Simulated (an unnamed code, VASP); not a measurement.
**TiO2 (Anatase): VASP beside the unnamed code**

Wanted: the spread between two codes on one cell, functional and k mesh. Other levels of theory on this material are compared in a session of their own. Valence electrons are named where the data sets of a main pair hold unlike numbers.

Method: plane waves, with VASP 6.6.1 beside it; band structure at r2SCAN, in the unnamed code.

## Step 1: The starting structure

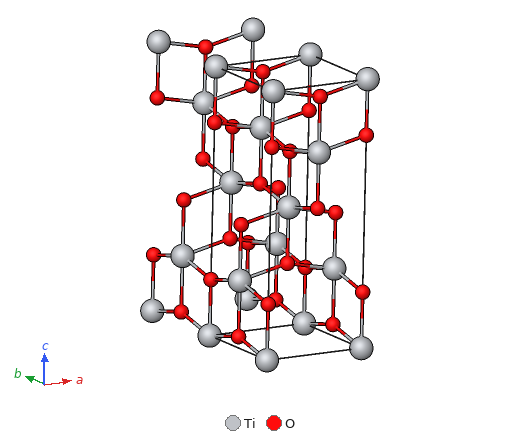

The cell as given, slightly off an axis (titanium light grey, oxygen red). 1×2×1 cells are drawn. This picture shows the conventional cell, with its axes. Some periodic images of atoms are drawn too.

As a file:

```cif
data_structure
_symmetry_space_group_name_H-M 'P 1'
_symmetry_Int_Tables_number 1
_cell_length_a 5.4582
_cell_length_b 5.4582
_cell_length_c 5.4582
_cell_angle_alpha 139.435
_cell_angle_beta 139.435
_cell_angle_gamma 58.713
_cell_volume 68.13
loop_
_atom_site_label
_atom_site_type_symbol
_atom_site_fract_x
_atom_site_fract_y
_atom_site_fract_z
_atom_site_occupancy
Ti1 Ti 0.00000 0.00000 0.00000 1
Ti2 Ti 0.75000 0.25000 0.50000 1
O3 O 0.20810 0.20810 0.00000 1
O4 O 0.95810 0.45810 0.50000 1
O5 O 0.54190 0.04190 0.50000 1
O6 O 0.79190 0.79190 0.00000 1
```

## Step 2: unnamed code: band structure, r2SCAN

The unnamed code runs on its default PAW (the set named soft_2) files.

The same path points are solved in both programs, so levels can be compared one by one.

input.yaml reads:

```yaml
crystal:
  lattice:
    - [-1.8921, 1.8921, 4.7573]
    - [1.8921, -1.8921, 4.7573]
    - [1.8921, 1.8921, -4.7573]
  atoms:
    - { symbol: Ti, position: [0.0, 0.0, 0.0] }
    - { symbol: Ti, position: [0.75, 0.25, 0.5] }
    - { symbol: O, position: [0.2081, 0.2081, 0.0] }
    - { symbol: O, position: [0.9581, 0.4581, 0.5] }
    - { symbol: O, position: [0.5419, 0.0419, 0.5] }
    - { symbol: O, position: [0.7919, 0.7919, 0.0] }
hamiltonian:
  xc: r2scan
  pseudopotentials: { kind: paw }
kpoints:
  mp_grid: { grid: [5, 5, 5] }
  band_path:
    path:
      - [0.0, 0.0, 0.0]
      - [0.0, 0.0, 0.2]
      - [0.0, 0.0, 0.4]
      - [0.0, 0.0, 0.43333]
      - [-0.01055, 0.01055, 0.5]
      - [-0.04218, 0.04218, 0.5]
      - [-0.07382, 0.07382, 0.5]
      - [-0.13521, 0.13521, 0.44388]
      - [-0.2194, 0.2194, 0.3597]
      - [-0.28955, 0.28955, 0.28955]
      - [-0.17373, 0.17373, 0.17373]
      - [-0.05791, 0.05791, 0.05791]
      - [0.06667, 0.06667, -0.06667]
      - [0.26667, 0.26667, -0.26667]
      - [0.46667, 0.46667, -0.46667]
      - [0.44388, 0.55612, -0.44388]
      - [0.3597, 0.6403, -0.3597]
      - [0.28955, 0.71045, -0.28955]
      - [0.17373, 0.62627, -0.17373]
      - [0.05791, 0.54209, -0.05791]
      - [0.03333, 0.46667, 0.03333]
      - [0.13333, 0.36667, 0.13333]
      - [0.23333, 0.26667, 0.23333]
      - [0.31667, 0.31667, 0.16224]
      - [0.41667, 0.41667, 0.0306]
      - [0.5, 0.5, -0.07909]
      - [0.5, 0.5, -0.24746]
      - [0.5, 0.5, -0.41582]
      - [0.03333, 0.03333, 0.46667]
      - [0.13333, 0.13333, 0.36667]
      - [0.25, 0.25, 0.25]
    npoints: 1
scf:
  occupations: { method: gaussian, width: 0.02 }
  n_extra_bands: 9
output:
  forces: true
  stress: true
  eigenvalues: true
```

Command:

```sh
$ dft run input.yaml --threads 4 --pin off --max-ram 9216MiB --backend cpu --events-out ev --progress --plain --runs-dir out
```

Numbers of over 12 decimals in the logs are rounded to 6 here.

The program printed:

```text
basis.fft_grid_basis auto: the FFT boxes are laid along the combinations [[1, 0, 1], [0, 1, 1], [0, 0, 1]] of the cell's own vectors, 3.784, 3.784 and 5.458 Å long. The dense box has 30×30×40 points. Along the cell's own vectors, as sized, it would have 40×40×40, 1.78 times as many. Of the 16 symmetry operations that the crystal satisfies within crystal.symmetry.tolerance (time reversal apart; of a slab, those that k [...]
scf.n_extra_bands = 9 over 24 filled bands (N_el = 48.0): the run solves 33 bands
Engine: dft, aarch64-unknown-linux-gnu
Pseudopotentials: kind: paw
Pseudopotential: Ti, paw, valence charge 12, recommended cutoff 500 eV (meta_gga), Ti.paw
Pseudopotential: O, paw, valence charge 6, recommended cutoff 500 eV (meta_gga), O.paw
Functional definition: r2SCAN
  parameter k0 = 0.174
  parameter k1 = 0.065
  parameter a1 = 4.9479
  exchange = r2scan_x(k0 = k0, k1 = k1, a1 = a1)
  correlation = r2scan_c
Crystal: 6 atoms, lattice volume = 68.125 Å³
Basis set: ecut = 500 eV, 1693 PW (Γ), FFT grids on a1+a3, a2+a3, a3, exchange–correlation on 120×120×160 points (64 copies of the dense FFT grid, shifted against one another)
Bands: 33, of which v1, the nominal top of the filled ones, is band 24 counted from 1 (23 counted from 0)
Symmetry: 16 space group operations
Space group: I41/amd (ITA 141), of the structure as read, at distance tolerance 4.1e-5 Å
k-points: 18 of 125
Non-local potential: Ti, projectors of the file, l = 0: 3, l = 1: 2, l = 2: 3, l = 3: 1
Non-local potential: O, projectors of the file, l = 0: 2, l = 1: 2, l = 2: 1
PAW form: soft (Blöchl's): semilocal exchange-correlation on the pseudo side does not see the compensation charge
PAW frozen core: Ti, regenerated for the run's functional (the file was generated under x = pbe(κ = 0.804, μ = 0.219515), c = pbe(β = 0.066725))
PAW frozen core: O, regenerated for the run's functional (the file was generated under x = pbe(κ = 0.804, μ = 0.219515), c = pbe(β = 0.066725))
PAW one-centre angular grid: Ti, 590 points (default); XC on 160 Gauss nodes
PAW one-centre angular grid: O, 302 points (default); XC on 160 Gauss nodes
Initial density: superposition of atomic densities (neutral atoms: chi_scale 0, normalization atom), corrected by the library's trained network
Initial wavefunctions: pseudopotential atomic-orbital guess
Functional: x = r2scan, c = r2scan; τ floored in thin density (d = 2e-4 eV/Å³)
SCF iter   1: F=—  HF=-7292.638287 eV  |F-HF|=—  |Δ(HF+E_count)|=         —  Δρ=2.71e-2  dr2=5.83e-1  dr2_τ=3.98e-1  ethr=1.77e-3  ⟨swp⟩=6.2  Hψ=2467  notcnv=0
preconditioner: auto → none  [insulator: Δε(μ)=3.039 eV  Ē_g=11.652 eV  σ=0.020 eV  W_gap=1.00  n_scr=14 (ndim 8)  ℏωp=25.4 eV  f_vac=0.101  D(μ)=0.00/eV (n_scr^D=0)  ε∞_Penn≈5.8]
SCF iter   2: F=—  HF=-7292.822186 eV  |F-HF|=—  |Δ(HF+E_count)|=   1.84e-1  Δρ=3.64e-2  dr2=8.51e-1  dr2_τ=1.02e-1  ethr=1.21e-3  ⟨swp⟩=3.0  Hψ=1309  notcnv=0  defer=51
SCF iter   3: F=—  HF=-7292.659846 eV  |F-HF|=—  |Δ(HF+E_count)|=   1.62e-1  Δρ=6.46e-3  dr2=1.15e-2  dr2_τ=1.32e-3  ethr=1.21e-3  ⟨swp⟩=2.0  Hψ=869  notcnv=0  defer=51
SCF iter   4: F=—  HF=-7292.661444 eV  |F-HF|=—  |Δ(HF+E_count)|=   1.60e-3  Δρ=1.81e-3  dr2=2.58e-3  dr2_τ=2.10e-4  ethr=2.40e-5  ⟨swp⟩=2.2  Hψ=924  notcnv=0  defer=51
SCF iter   5: F=—  HF=-7292.660988 eV  |F-HF|=—  |Δ(HF+E_count)|=   4.56e-4  Δρ=2.43e-4  dr2=1.04e-5  dr2_τ=3.40e-6  ethr=5.37e-6  ⟨swp⟩=2.0  Hψ=876  notcnv=0  defer=51
SCF iter   6: F=—  HF=-7292.661001 eV  |F-HF|=—  |Δ(HF+E_count)|=   1.38e-5  Δρ=5.19e-5  dr2=1.20e-6  dr2_τ=1.41e-7  ethr=2.16e-8  ⟨swp⟩=2.1  Hψ=978  notcnv=0  defer=51
SCF iter   7: F=—  HF=-7292.661002 eV  |F-HF|=—  |Δ(HF+E_count)|=   1.08e-7  Δρ=2.50e-5  dr2=5.76e-7  dr2_τ=1.53e-8  ethr=2.49e-9  ⟨swp⟩=1.9  Hψ=835  notcnv=0  defer=51
SCF iter   8: F=-7292.661001 eV  HF=-7292.661001 eV  |F-HF|=4.09e-11  |Δ(HF+E_count)|=   1.00e-7  Δρ=8.93e-7  dr2=1.78e-10  dr2_τ=8.40e-11  ethr=2.08e-10  ⟨swp⟩=7.8  Hψ=2502  notcnv=0
SCF 1 converged in 8 iterations: F = -7292.661001 eV  dr2 = 1.78e-10
  greatest PAW one-centre occupation: 1.000 electrons in one spin orbital (limit 2), on the Ti atom at site 1 (counted from 0), in its partial waves of l = 0
NSCF: frozen V_eff on 31 k-points
SCF converged after 8 iterations
Free energy (F): -7292.661001 eV
Harris-Foulkes:  -7292.661001 eV  (|F-HF|=4.09e-11)
Internal energy: -7292.661001 eV  (E = F + TS)
E sigma→0 (E₀):  -7292.661001 eV
Fermi energy:    8.213385 eV
--- Per-component energies (eV) ---
  E_band       = -505.834033
  E_kinetic    = 1252.061701
  E_local      = -3562.890131  (includes V_loc(G=0)·N_el)
  E_nonlocal   = 191.966413
  E_hartree    = 1379.498635
  E_xc         = -482.804962
  E_vxc        = -693.436290  (∫ρ·V_xc dr)
  E_paw        = -2747.667083  (= ΣΔE_a)
  E_vpaw       = -498.394962  (= ΣTr[D̂ρ^β])
  E_aug_tail   = 0.004655  (compensation charges beyond the density's cutoff)
  E_vtau       = 45.857537  (kinetic-family band-sum trace: ∫τ·v_τ [+ j·A + Jᵃ·Aᵃ] dr)
  E_ewald      = -3322.195552
  E_core_change = -0.634678  (= ΣΔE_core)
  E_smearing   = -0.000000  (= −TS)
  E_closure    = 0.000000  (closes the sum)
  Σ components = -7292.661001   (vs F -7292.661001, Δ=0.00e0)
--- Forces (eV/Å), atoms counted from 1 ---
  atom   1  Ti     0.00000000     0.00000000     0.00000000
  atom   2  Ti    -0.00000000     0.00000000    -0.00000000
  atom   3  O      0.00000000     0.00000000     0.00637725
  atom   4  O     -0.00000000     0.00000000     0.00637725
  atom   5  O     -0.00000000     0.00000000    -0.00637725
  atom   6  O      0.00000000     0.00000000    -0.00637725
  max |Σ_I F_I| component: 7.83e-18 eV/Å
--- Stress (GPa, compression-positive) ---
        0.227497      -0.000000       0.000000
       -0.000000       0.227497       0.000000
        0.000000      -0.000000       1.102103
  P = ⅓ Tr σ = 0.5190 GPa (5.190 kbar)
--- Band table (eV; the first three rows and the last of 18) ---
  k-point 0: bands = [... 20 lower, 6.1921, 6.1921, 6.4755, 6.4755, 9.4720, 10.2109, 11.3643, 11.3643, ... 5 higher]
  k-point 1: bands = [... 20 lower, 5.3497, 5.8116, 6.3313, 6.6985, 10.3188, 10.4995, 10.6550, 11.0099, ... 5 higher]
  k-point 2: bands = [... 20 lower, 4.5839, 5.5603, 6.6501, 6.9545, 10.5251, 10.8213, 10.8988, 11.2202, ... 5 higher]
  k-point 17: bands = [... 20 lower, 5.6131, 6.2007, 6.3654, 6.4322, 10.0670, 10.4920, 10.7730, 10.9000, ... 5 higher]
```

It took 3.3 s on 4 threads of Arm Neoverse V1, shared host; peak memory 0.53 GiB; 12 s of CPU time.

(Part 1 of 2 ends here.)

[Lines on the potential files, build, host, timing and source positions are cut from VASP's logs without a mark.]

[Logs are printed without paths, hosts, clocks, repeated set-up lines and the standing remarks that a program may print on its own settings, such as how far it seeks lower states.]

[Hosts, paths, dates, database ids (printed as entryN), source tags and the programs' standing remarks are cut or masked in the printed files.]
